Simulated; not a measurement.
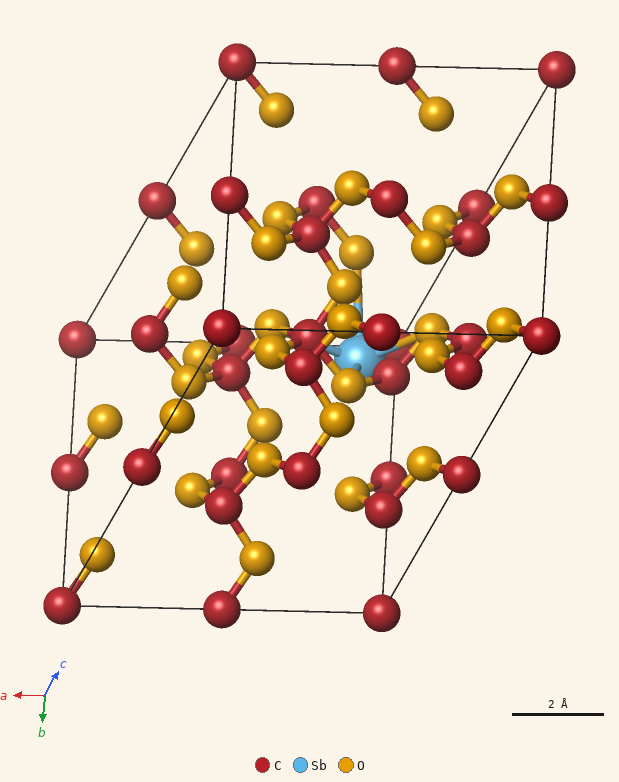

Figure 1. The input geometry (ball-and-stick view of the reduced cell, seen at an oblique angle).

**SbC$_{16}$O$_{31}$ (charge −1): field-gradient calculation (part 1 of 3)**

- system: SbC$_{16}$O$_{31}$ (defect cell, 48 atoms in the cell, total charge −1)
- method: DFT, PBE, plane waves, PAW, spin-polarised

The structure derives from an entry of the Crystallography Open Database.

## Input file
```yaml
crystal:
  lattice:
    - [-3.5518, 3.5518, 5.9184]
    - [3.5518, -3.5518, 5.9184]
    - [3.5518, 3.5518, -5.9184]
  atoms:
    - { symbol: C, position: [0.0, 0.0, 0.0] }
    - { symbol: C, position: [0.0, 0.0, 0.5] }
    - { symbol: C, position: [0.0, 0.5, 0.0] }
    - { symbol: C, position: [0.0, 0.5, 0.5] }
    - { symbol: C, position: [0.5, 0.0, 0.0] }
    - { symbol: C, position: [0.5, 0.0, 0.5] }
    - { symbol: C, position: [0.5, 0.5, 0.0] }
    - { symbol: C, position: [0.5, 0.5, 0.5] }
    - { symbol: C, position: [0.375, 0.125, 0.25] }
    - { symbol: C, position: [0.375, 0.125, 0.75] }
    - { symbol: C, position: [0.375, 0.625, 0.25] }
    - { symbol: C, position: [0.375, 0.625, 0.75] }
    - { symbol: C, position: [0.875, 0.125, 0.25] }
    - { symbol: C, position: [0.875, 0.125, 0.75] }
    - { symbol: C, position: [0.875, 0.625, 0.25] }
    - { symbol: C, position: [0.875, 0.625, 0.75] }
    - { symbol: Sb, position: [0.1875, 0.1695, 0.232] }
    - { symbol: O, position: [0.1875, 0.1695, 0.732] }
    - { symbol: O, position: [0.1875, 0.6695, 0.232] }
    - { symbol: O, position: [0.1875, 0.6695, 0.732] }
    - { symbol: O, position: [0.6875, 0.1695, 0.232] }
    - { symbol: O, position: [0.6875, 0.1695, 0.732] }
    - { symbol: O, position: [0.6875, 0.6695, 0.232] }
    - { symbol: O, position: [0.6875, 0.6695, 0.732] }
    - { symbol: O, position: [0.3305, 0.0625, 0.018] }
    - { symbol: O, position: [0.3305, 0.0625, 0.518] }
    - { symbol: O, position: [0.3305, 0.5625, 0.018] }
    - { symbol: O, position: [0.3305, 0.5625, 0.518] }
    - { symbol: O, position: [0.8305, 0.0625, 0.018] }
    - { symbol: O, position: [0.8305, 0.0625, 0.518] }
    - { symbol: O, position: [0.8305, 0.5625, 0.018] }
    - { symbol: O, position: [0.8305, 0.5625, 0.518] }
    - { symbol: O, position: [0.4375, 0.4555, 0.268] }
    - { symbol: O, position: [0.4375, 0.4555, 0.768] }
    - { symbol: O, position: [0.4375, 0.9555, 0.268] }
    - { symbol: O, position: [0.4375, 0.9555, 0.768] }
    - { symbol: O, position: [0.9375, 0.4555, 0.268] }
    - { symbol: O, position: [0.9375, 0.4555, 0.768] }
    - { symbol: O, position: [0.9375, 0.9555, 0.268] }
    - { symbol: O, position: [0.9375, 0.9555, 0.768] }
    - { symbol: O, position: [0.0445, 0.3125, 0.482] }
    - { symbol: O, position: [0.0445, 0.3125, 0.982] }
    - { symbol: O, position: [0.0445, 0.8125, 0.482] }
    - { symbol: O, position: [0.0445, 0.8125, 0.982] }
    - { symbol: O, position: [0.5445, 0.3125, 0.482] }
    - { symbol: O, position: [0.5445, 0.3125, 0.982] }
    - { symbol: O, position: [0.5445, 0.8125, 0.482] }
    - { symbol: O, position: [0.5445, 0.8125, 0.982] }
total_charge: -1
kpoints:
  mp_grid: { grid: [4, 4, 4] }
scf:
  occupations: { method: fermi_dirac, width: 0.01 }
hamiltonian:
  xc: pbe
  pseudopotentials: { kind: paw }
output:
  forces: true
  stress: true
  populations: true
  efg:
    quadrupole_moments_barn: { Sb: -0.543, O: -0.02558 }
    contact_densities: true
magnetization:
  spin_polarized: true
```

Machine: 1 thread of Intel Xeon @ 2.50GHz (Skylake/Cascade Lake), 64 GiB of memory available, shared host.

Launch command:
```bash
dft run input.yaml --threads 1 --pin off --max-ram 3072MiB --backend cpu --events-out ev --progress --plain --runs-dir out
```

## Log
```
Sb: output.efg is read without spin–orbit coupling, which moves field gradients at and beside such atoms by some per cent and up to a factor of two; PAW files take it under magnetization.noncollinear and magnetization.spin_orbit
Engine: dft, x86_64-unknown-linux-gnu
Pseudopotentials: kind: paw
Pseudopotential: C, paw, valence charge 4, recommended cutoff 420 eV (normal), C.paw
Pseudopotential: Sb, paw, valence charge 15, recommended cutoff 420 eV (normal), Sb.paw
Pseudopotential: O, paw, valence charge 6, recommended cutoff 420 eV (normal), O.paw
Functional definition: PBE
  parameter kappa = 0.804
  parameter beta = 0.06672455060314922
  exchange = pbe_x(kappa = kappa, mu = beta*pi^2/3)
  correlation = pbe_c(beta = beta)
Crystal: 48 atoms, lattice volume = 298.649 Å³
Basis set: ecut = 420 eV, 5759 PW (Γ), exchange–correlation on 108×108×108 points (8 copies of the dense FFT grid, shifted against one another)
Bands: 181, of which v1, the nominal top of the filled ones, is band 133 counted from 1 (132 counted from 0)
Symmetry: 2 space group operations
Space group: C2 (ITA 5), of the structure as read, at distance tolerance 6.7e-5 Å
k-points: 24 of 64 (time reversal used)
Non-local potential: C, projectors of the file, l = 0: 2, l = 1: 2, l = 2: 1
Non-local potential: Sb, projectors of the file, l = 0: 2, l = 1: 2, l = 2: 2, l = 3: 2
Non-local potential: O, projectors of the file, l = 0: 2, l = 1: 2, l = 2: 1
PAW form: soft (Blöchl's): semilocal exchange-correlation on the pseudo side does not see the compensation charge
PAW one-centre angular grid: C, 110 points (default); XC on 64 Gauss nodes
PAW one-centre angular grid: Sb, 590 points (default); XC on 64 Gauss nodes
PAW one-centre angular grid: O, 110 points (default); XC on 64 Gauss nodes
Initial density: superposition of atomic densities (chi_scale 0.1, normalization cell, long waves kept (reshape's long-wave potential 0.44 eV rms))
Initial wavefunctions: pseudopotential atomic-orbital guess
Functional: x = pbe(κ = 0.804, μ = 0.2195149727645171), c = pbe(β = 0.06672455060314922)
SCF iter   1: F=—  HF=-28013.503927 eV  |F-HF|=—  |Δ(HF+E_count)|=         —  Δρ=8.68e-2 (↑8.68e-2 ↓8.68e-2)  dr2=9.15e1  dr2_m=0.00e0  M=0.000 μB ∫|m|=0.000 μB  β_m=0.30  ethr=3.10e-3  ⟨swp⟩=6.0  Hψ=20915  notcnv=0  defer=43
preconditioner: auto → Resta (q_TF=auto, 2.676 Å⁻¹)  ε∞=4.0  [insulator: Δε(μ)=3.410 eV  Ē_g=19.956 eV  σ=0.010 eV  W_gap=1.00  n_scr=88 (ndim 8)  ℏωp=34.4 eV  f_vac=0.000  D(μ)=0.00/eV (n_scr^D=0)  ε∞_Penn≈4.0]
spin=Collinear: Resta preconditioning applied to the charge; magnetization (m = ρ↑ − ρ↓) channel mixes plain (no charge-response kernel on spin).
SCF iter   2: F=—  HF=-27996.090002 eV  |F-HF|=—  |Δ(HF+E_count)|=    1.74e1  Δρ=5.42e-2 (↑5.42e-2 ↓5.42e-2)  dr2=3.55e1  dr2_m=0.00e0  M=0.000 μB ∫|m|=0.000 μB  β_m=0.52  ethr=3.10e-3  ⟨swp⟩=3.0  Hψ=8450  notcnv=0  defer=1031
SCF iter   3: F=—  HF=-27986.081845 eV  |F-HF|=—  |Δ(HF+E_count)|=    1.00e1  Δρ=1.36e-2 (↑1.36e-2 ↓1.36e-2)  dr2=1.64e0  dr2_m=0.00e0  M=0.000 μB ∫|m|=0.000 μB  β_m=0.64  ethr=3.10e-3  ⟨swp⟩=3.0  Hψ=8637  notcnv=0  defer=974
SCF iter   4: F=—  HF=-27981.207197 eV  |F-HF|=—  |Δ(HF+E_count)|=    4.87e0  Δρ=1.80e-2 (↑1.08e-2 ↓1.80e-2)  dr2=3.45e0  dr2_m=3.68e-1  M=3.525 μB ∫|m|=3.525 μB  ethr=6.15e-4  ⟨swp⟩=2.7  Hψ=7666  notcnv=0  defer=969
Mixer restart at iter 4: flushing history
SCF iter   5: F=—  HF=-27985.362967 eV  |F-HF|=—  |Δ(HF+E_count)|=         —  Δρ=1.23e-2 (↑1.09e-2 ↓1.23e-2)  dr2=1.22e-1  dr2_m=3.33e-1  M=0.000 μB ∫|m|=0.441 μB  β_m=0.64  ethr=6.15e-4  ⟨swp⟩=4.5  Hψ=15368  notcnv=0  defer=1731
SCF iter   6: F=—  HF=-27985.638338 eV  |F-HF|=—  |Δ(HF+E_count)|=   2.75e-1  Δρ=4.80e-3 (↑4.48e-3 ↓4.80e-3)  dr2=2.63e-2  dr2_m=5.07e-2  M=0.000 μB ∫|m|=0.218 μB  β_m=0.81  ethr=4.59e-5  ⟨swp⟩=3.3  Hψ=15537  notcnv=0  defer=1889
SCF iter   7: F=—  HF=-27985.705268 eV  |F-HF|=—  |Δ(HF+E_count)|=   6.69e-2  Δρ=1.54e-3 (↑1.37e-3 ↓1.54e-3)  dr2=1.61e-2  dr2_m=7.20e-4  M=0.000 μB ∫|m|=0.049 μB  β_m=0.71  ethr=9.88e-6  ⟨swp⟩=3.0  Hψ=16441  notcnv=0  defer=1945
Mixer restart at iter 7: flushing history
SCF iter   8: F=—  HF=-27985.702590 eV  |F-HF|=—  |Δ(HF+E_count)|=         —  Δρ=2.09e-4 (↑2.09e-4 ↓2.09e-4)  dr2=4.10e-4  dr2_m=0.00e0  M=0.000 μB ∫|m|=0.000 μB  β_m=0.71  ethr=6.06e-6  ⟨swp⟩=4.2  Hψ=10288  notcnv=0  defer=973
SCF iter   9: F=—  HF=-27985.702794 eV  |F-HF|=—  |Δ(HF+E_count)|=   2.04e-4  Δρ=9.89e-5 (↑9.89e-5 ↓9.89e-5)  dr2=1.06e-4  dr2_m=0.00e0  M=0.000 μB ∫|m|=0.000 μB  β_m=0.85  ethr=1.54e-7  ⟨swp⟩=2.0  Hψ=8208  notcnv=0  defer=973
SCF iter  10: F=—  HF=-27985.702865 eV  |F-HF|=—  |Δ(HF+E_count)|=   7.05e-5  Δρ=6.77e-5 (↑6.77e-5 ↓6.77e-5)  dr2=3.56e-5  dr2_m=0.00e0  M=0.000 μB ∫|m|=0.000 μB  β_m=0.73  ethr=3.98e-8  ⟨swp⟩=2.0  Hψ=6563  notcnv=0  defer=973
SCF iter  11: F=—  HF=-27985.702527 eV  |F-HF|=—  |Δ(HF+E_count)|=   3.38e-4  Δρ=6.02e-6 (↑6.02e-6 ↓6.02e-6)  dr2=3.30e-7  dr2_m=0.00e0  M=0.000 μB ∫|m|=0.000 μB  β_m=0.77  ethr=1.34e-8  ⟨swp⟩=2.0  Hψ=6284  notcnv=0  defer=973
SCF iter  12: F=-27985.702527 eV  HF=-27985.702527 eV  |F-HF|=2.05e-8  |Δ(HF+E_count)|=   7.26e-8  Δρ=2.23e-6 (↑2.23e-6 ↓2.23e-6)  dr2=4.40e-8  dr2_m=0.00e0  M=0.000 μB ∫|m|=0.000 μB  ethr=3.76e-11  ⟨swp⟩=19.9  Hψ=31909  notcnv=0
SCF 1 converged in 12 iterations: F = -27985.702527 eV  dr2 = 4.40e-8
  greatest PAW one-centre occupation: 1.027 electrons in one spin orbital (limit 2), on the Sb atom at site 16 (counted from 0), in its partial waves of l = 2
```

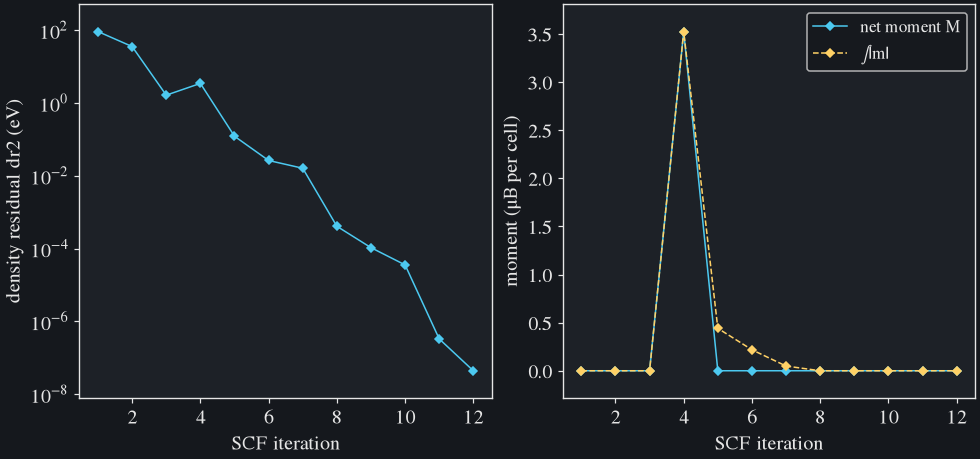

Figure 2. Convergence of the self-consistent field: density residual dr2 and magnetic moment against the SCF iteration. The residual comes down, with one marked jump up, by a factor of about 2, at step 4. The net moment starts and ends at 0.0 μB per cell, with excursions between 0.0 and 3.5 on the way, and ∫|m| falls to zero.

```
SCF converged after 12 iterations
Magnetization: 0.0000 μB (133.0000 up, 133.0000 down)
Absolute magnetization: 0.0000 μB (∫|ρ↑−ρ↓|)
Spin contamination: 0.0000 ħ² per cell (⟨S²⟩ above its minimum at these occupations)
Per-site moments (μB) at R_I (Å): [(0.0, 0.5706067566694348), (0.0, 0.5706067566694346), (0.0, 0.5706067566694346), (0.0, 0.5706067566694346), (0.0, 0.5706067566694346), (0.0, 0.5706067566694346), (0.0, 0.5706067566694347), (0.0, 0.5706067566694348), (0.0, 0.570606756669435), (0.0, 0.5706067566694346), (0.0, 0.5706067566694346), (0.0, 0.5706067566694346), (0.0, 0.5706067566694346), (0.0, 0.5706067566694346), (0.0, 0.5706067566694346), (0.0, 0.5706067566694346), (0.0, 0.570606756669435), (0.0, 0.5706067566694346), (0.0, 0.570606756669435), (0.0, 0.5706067566694346), (0.0, 0.5706067566694348), (0.0, 0.5706067566694346), (0.0, 0.5706067566694347), (0.0, 0.5706067566694348), (0.0, 0.5706067566694348), (0.0, 0.5706067566694348), (0.0, 0.5706067566694348), (0.0, 0.5706067566694348), (0.0, 0.5706067566694348), (0.0, 0.5706067566694348), (0.0, 0.5706067566694347), (0.0, 0.5706067566694346), (0.0, 0.570606756669435), (0.0, 0.5706067566694348), (0.0, 0.5706067566694346), (0.0, 0.5706067566694346), (0.0, 0.5706067566694346), (0.0, 0.5706067566694346), (0.0, 0.5706067566694346), (0.0, 0.5706067566694348), (0.0, 0.5706067566694346), (0.0, 0.570606756669435), (0.0, 0.5706067566694346), (0.0, 0.5706067566694348), (0.0, 0.5706067566694348), (0.0, 0.5706067566694348), (0.0, 0.5706067566694346), (0.0, 0.5706067566694348)]
Free energy (F): -27985.702527 eV
Harris-Foulkes:  -27985.702527 eV  (|F-HF|=2.05e-8)
Internal energy: -27985.702527 eV  (E = F + TS)
E sigma→0 (E₀):  -27985.702527 eV
Fermi energy:    16.111173 eV
--- Per-component energies (eV) ---
  E_band       = 23.010388
  E_kinetic    = 7327.865098
  E_local      = -12082.799467  (includes V_loc(G=0)·N_el)
  E_nonlocal   = 2317.825479
  E_hartree    = 4113.852310
  E_xc         = -3235.313955
  E_vxc        = -4025.491292  (∫ρ·V_xc dr)
  E_paw        = -11092.058793  (= ΣΔE_a)
  E_vpaw       = -1742.177759  (= ΣTr[D̂ρ^β])
  E_aug_tail   = 0.079098  (compensation charges beyond the density's cutoff)
  E_ewald      = -15335.152297
  E_smearing   = -0.000000  (= −TS)
  E_closure    = -0.000000  (closes the sum)
  E_deformation_potential = -18.330499  (in the stress; not in F)
  Σ components = -27985.702527   (vs F -27985.702527, Δ=0.00e0)
```

Timing: the run behind this (48 atoms in its input) took 4.8 min of wall time on one thread of Intel Xeon Platinum 8259CL (Skylake/Cascade Lake). The machine was shared, so the time is rough. The program was a development build.
